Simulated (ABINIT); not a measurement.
# A GW chain in ABINIT: RbCl (Pm-3m), part 3 of 3

Wanted: ground state, empty states, screening and self-energy for RbCl (Pm-3m).

ABINIT 10.8.3; LDA and many-body steps on it, plane waves. Known limits of the many-body steps: not at the basis limit; no spin-orbit coupling; coarse k mesh.

So far. Step 4 (Empty states on the mesh, 2×2×2 mesh, 37 bands): On this mesh the gap is 4.523 eV. Step 5 (Screening, 2×2×2 mesh, 33 bands, screening to 87.1 eV): Local fields lower ε∞ by 13 %. On a Γ-centred mesh this coarse the value itself is usually too large, while a short band sum pulls it down.

**6. Self-energy, 2×2×2 mesh, 33 bands, screening to 87.1 eV**

The self-energy is evaluated for the states that the input lists, and the levels follow from it, in one-shot runs by the linearised quasiparticle equation.

This step: G0W0 on LDA, plane waves, norm-conserving pseudopotentials.

Input file run.abi:

```
acell 3*1.0 Angstrom
rprim 
  3.935970510000 0.000000000000 0.000000000000
  0.000000000000 3.935970510000 0.000000000000
  0.000000000000 0.000000000000 3.935970510000
ntypat 2
znucl 37 17
natom 2
typat 1 2
xred 
  0.000000000000 0.000000000000 0.000000000000
  0.500000000000 0.500000000000 0.500000000000
pp_dirpath "pseudos"
pseudos "Rb.upf, Cl.upf"
ecut 24
ngkpt 2 2 2
nshiftk 1
shiftk 0 0 0
kptopt 1
chksymbreak 0
istwfk *1
occopt 1
irdwfk 1
optdriver 4
nband 33
gwcalctyp 0
ecutsigx 24
symsigma 1
nkptgw 2
kptgw 
  0.5000000000 0.5000000000 0.0000000000
  0.0000000000 0.0000000000 0.0000000000
bdgw 
  6 10
  6 11
ecuteps 3.2
irdscr 1
ppmodel 1
indata_prefix "in"
outdata_prefix "out"
tmpdata_prefix "tmp"
```

Launch:

```console
$ OMP_NUM_THREADS=1 mpirun -n 4 abinit run.abi > log
```

Numbers of over 12 decimals in the logs are rounded to 6 here.

The program printed:

```text
.Version 10.8.3 of ABINIT. v10.8.2 released Aug 2026.

 Symmetries : space group Pm -3 m (#221); Bravais cP (primitive cubic)
[... echo of the input left out ...]
== DATASET  1 ==================================================================
-   mpi_nproc: 4, omp_nthreads: 1 (-1 if OMP is not activated)

--- !DatasetInfo
iteration_state: {dtset: 1, }
dimensions: {natom: 2, nkpt: 4, mband: 33, nsppol: 1, nspinor: 1, nspden: 1, mpw: 2360, }
cutoff_energies: {ecut:  24.0, pawecutdg:  -1.0, }
electrons: {nelect:   1.60000000E+01, charge:   0.00000000E+00, occopt:   1.00000000E+00, tsmear:   1.00000000E-02, }

 SIGMA: Calculation of the GW corrections

 Based on a program developped by R.W. Godby, V. Olevano, G. Onida, and L. Reining.
 Incorporated in ABINIT by V. Olevano, G.-M. Rignanese, and M. Torrent.
.Using double precision arithmetic ; gwpc =  8

[... cell and pseudopotentials left out ...]
--------------------------------------------------------------------------------

 ==== K-mesh for the wavefunctions ====
 Number of points in the irreducible wedge :     4
[... list of points left out ...]
 Together with 48 symmetry operations and time-reversal symmetry
 yields     8 points in the full Brillouin Zone.

 ==== Q-mesh for screening function ====
 Number of points in the irreducible wedge :     4
[... list of points left out ...]
 Together with 48 symmetry operations and time-reversal symmetry
 yields     8 points in the full Brillouin Zone.

 vcoul_init : cutoff-mode = AUXILIARY_FUNCTION
 q-points for optical limit:   1
     1)      0.000010    0.000020    0.000030
 setmesh: FFT mesh size selected  =    36x   36x   36
          total number of points  =        46656

 Number of electrons calculated from density =   16.0000; Expected =   16.0000
 average of density, n =  0.038884
 r_s =    1.8311
 omega_plasma =   19.0213 [eV]

 === KS Band Gaps ===
  >>>> For spin  1
   Minimum direct gap =   4.6201 [eV], located at k-point      :   0.0000  0.0000  0.0000
   Fundamental gap    =   4.5235 [eV], Top of valence bands at :   0.5000  0.5000  0.0000
                                       Bottom of conduction at :   0.0000  0.0000  0.0000
 SIGMA fundamental parameters:
 PLASMON POLE MODEL  1
 number of plane-waves for SigmaX                 2325
 number of plane-waves for SigmaC and W             93
 number of plane-waves for wavefunctions          2325
 number of bands                                    33
 number of independent spin polarizations            1
 number of spinorial components                      1
 number of k-points in IBZ                           4
 number of q-points in IBZ                           4
 number of symmetry operations                      48
 number of k-points in BZ                            8
 number of q-points in BZ                            8
 number of frequencies for dSigma/dE                 9
 frequency step for dSigma/dE [eV]                0.25
 number of omega for Sigma on real axis              0
 max omega for Sigma on real axis  [eV]           0.00
 zcut for avoiding poles [eV]                     0.10

 EPSILON^-1 parameters (SCR file):
 dimension of the eps^-1 matrix on file             93
 dimension of the eps^-1 matrix used                93
 number of plane-waves for wavefunctions          2325
 number of bands                                    33
 number of q-points in IBZ                           4
 number of frequencies                               2
 number of real frequencies                          1
 number of imag frequencies                          1

 matrix elements of self-energy operator (all in [eV])

 Perturbative Calculation

--- !SelfEnergy_ee
iteration_state: {dtset: 1, }
kpoint     : [   0.500,    0.500,    0.000, ]
spin       : 1
KS_gap     :    5.838
QP_gap     :    8.758
Delta_QP_KS:    2.920
data: !SigmaeeData |
     Band     E0 <VxcDFT>   SigX SigC(E0)      Z dSigC/dE  Sig(E)    E-E0       E
        6  -1.325 -13.412 -17.767   2.865   0.807  -0.239 -14.615  -1.203  -2.528
        7  -1.325 -13.412 -17.767   2.865   0.807  -0.239 -14.615  -1.203  -2.528
        8  -0.461 -14.135 -18.527   2.953   0.806  -0.241 -15.295  -1.159  -1.620
        9   5.377  -8.187  -3.322  -2.819   0.861  -0.162  -6.426   1.761   7.137
       10   6.177  -8.822  -3.834  -2.773   0.861  -0.162  -6.916   1.906   8.084

--- !SelfEnergy_ee
iteration_state: {dtset: 1, }
kpoint     : [   0.000,    0.000,    0.000, ]
spin       : 1
KS_gap     :    4.620
QP_gap     :    7.353
Delta_QP_KS:    2.733
data: !SigmaeeData |
     Band     E0 <VxcDFT>   SigX SigC(E0)      Z dSigC/dE  Sig(E)    E-E0       E
        6  -0.557 -14.071 -18.435   2.931   0.806  -0.240 -15.226  -1.155  -1.712
        7  -0.557 -14.071 -18.435   2.931   0.806  -0.240 -15.226  -1.155  -1.712
        8  -0.557 -14.071 -18.435   2.931   0.806  -0.240 -15.226  -1.155  -1.712
        9   4.063  -8.425  -3.597  -2.992   0.859  -0.164  -6.848   1.578   5.640
       10   5.467  -8.181  -3.334  -2.728   0.861  -0.161  -6.356   1.826   7.293
       11   5.467  -8.181  -3.334  -2.728   0.861  -0.161  -6.356   1.826   7.293

== END DATASET(S) ==============================================================
================================================================================

 -outvars: echo values of variables after computation  --------
           etotal      0.0000000000E+00
            nband          33
             nkpt           4
          spgroup         221
 [... the other variables as echoed above ...]

 Calculation completed.
```

Wall time 2.7 s (4 MPI ranks of Arm Neoverse V1, shared host); peak memory 0.11 GiB; 11 s of CPU time.

This step gave:

```yaml
g0w0_gap_on_the_points_computed: 7.26 eV
starting_gap_on_the_mesh: 4.523 eV
k_of_the_valence_top: 0.5, 0.5, 0
k_of_the_conduction_bottom: 0, 0, 0
z_at_the_valence_top: 0.806
z_at_the_conduction_bottom: 0.859
least_direct_g0w0_gap_on_the_computed_points: 7.352 eV
```

The gap on the mesh goes from 4.52 eV to 7.26 eV, a correction of +2.74 eV.

Limits: finite bands, cutoff and mesh; no spin-orbit coupling; coarse k mesh. v1 is the top filled band, c1 the lowest empty one. The levels before and after the correction (eV, zero at the valence-band top of each column):

|  | conduction bottom | valence top |
| --- | --- | --- |
| Kohn-Sham | 4.52 | 0.00 |
| G0W0 | 7.26 | 0.00 |

|  | level | energy (eV) |
| --- | --- | --- |
| Kohn-Sham | (0.5 0.5 0) v3-v2 | -0.864 |
| Kohn-Sham | (0.5 0.5 0) v1 | 0.000 |
| Kohn-Sham | (0.5 0.5 0) c1 | 5.837 |
| Kohn-Sham | (0.5 0.5 0) c2 | 6.638 |
| Kohn-Sham | Γ v3-v1 | -0.097 |
| Kohn-Sham | Γ c1 | 4.523 |
| Kohn-Sham | Γ c2-c3 | 5.927 |
| G0W0 | (0.5 0.5 0) v3-v2 | -0.908 |
| G0W0 | (0.5 0.5 0) v1 | 0.000 |
| G0W0 | (0.5 0.5 0) c1 | 8.757 |
| G0W0 | (0.5 0.5 0) c2 | 9.704 |
| G0W0 | Γ v3-v1 | -0.092 |
| G0W0 | Γ c1 | 7.260 |
| G0W0 | Γ c2-c3 | 8.913 |

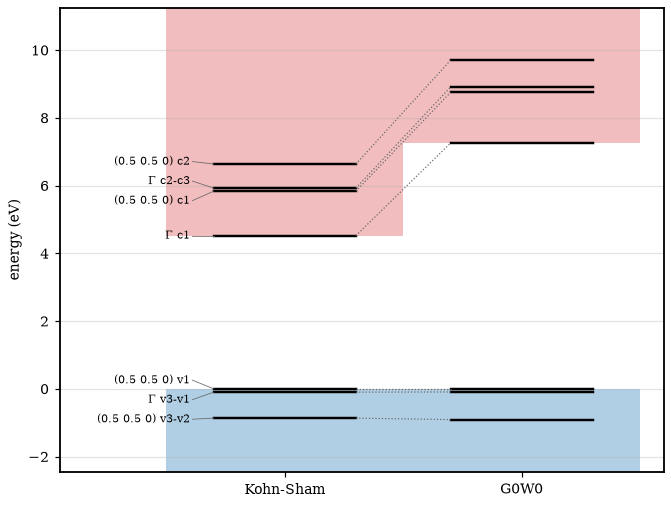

Levels before and after the correction. Shaded: valence and conduction bands.

**7. Where the time went**

Times are wall times on 4 MPI ranks of Arm Neoverse V1, shared host, good to a factor of about two.

| step | time | share | memory (GiB) |
| --- | --- | --- | --- |
| ground state | 6.5 s | 26 % | 0.27 |
| bands along the symmetry lines | 9 s | 36 % | 0.26 |
| empty states on the mesh | 4.2 s | 17 % | 0.24 |
| screening | 2.7 s | 11 % | 0.09 |
| self-energy | 2.7 s | 11 % | 0.11 |

**8. What came out**

| Item | Value |
| --- | --- |
| LDA gap | 4.52 eV, indirect |
| G0W0 gap on the mesh | 7.26 eV |
| GW settings | 2×2×2 mesh, 33 bands, screening to 87.1 eV, Godby-Needs plasmon pole |
| known limits | not at the basis limit; no spin-orbit coupling; coarse k mesh |

What this shows: G0W0 moves the gap on the mesh from 4.52 eV to 7.26 eV (+2.74 eV), with Z of 0.81 and 0.86 at the edges. Local fields lower the RPA ε∞ on this mesh from 3.62 to 3.13; a Γ-centred mesh this coarse tends to raise both, most where the direct gap is narrow, while a short band sum lowers them. Only 2 of the mesh's irreducible points were corrected, so a valley elsewhere could overtake. Bands and cutoff are finite, so the gap is not at the basis limit. The miss can reach some tenths of an eV and take either sign; the mesh is an error of its own. In the G0W0 run levels were corrected at 2 k points alone, so a gap called «on the mesh» is the least over those, and an edge elsewhere would be missed. The 2×2×2 mesh is coarse for this cell, which bears on the long-range parts of exchange and screening. The many-body steps are scalar-relativistic: spin-orbit coupling is not in them.

[Paths, hosts, dates, memory and timing lines, banners, echoed tables and standing remarks are left out of the program output.]

[Logs are printed without paths, hosts, clocks, repeated set-up lines and the standing remarks that a program may print on its own settings, such as how far it seeks lower states.]

[Runs of the session that timed out or met a known fault of the program may be left out.]

[Hosts, paths, dates, database ids (printed as entryN), source tags and the programs' standing remarks are cut or masked in the printed files.]

[G0W0 gaps are taken among the corrected bands and points alone; a level outside them can change the order at an edge.]

[Where the unnamed code stands beside ABINIT at settings called matched, ABINIT's density can come from a denser mesh and the files from another edition; pairs whose starting gaps differed by over 0.03 eV were left out, so agreement reads better than it is.]
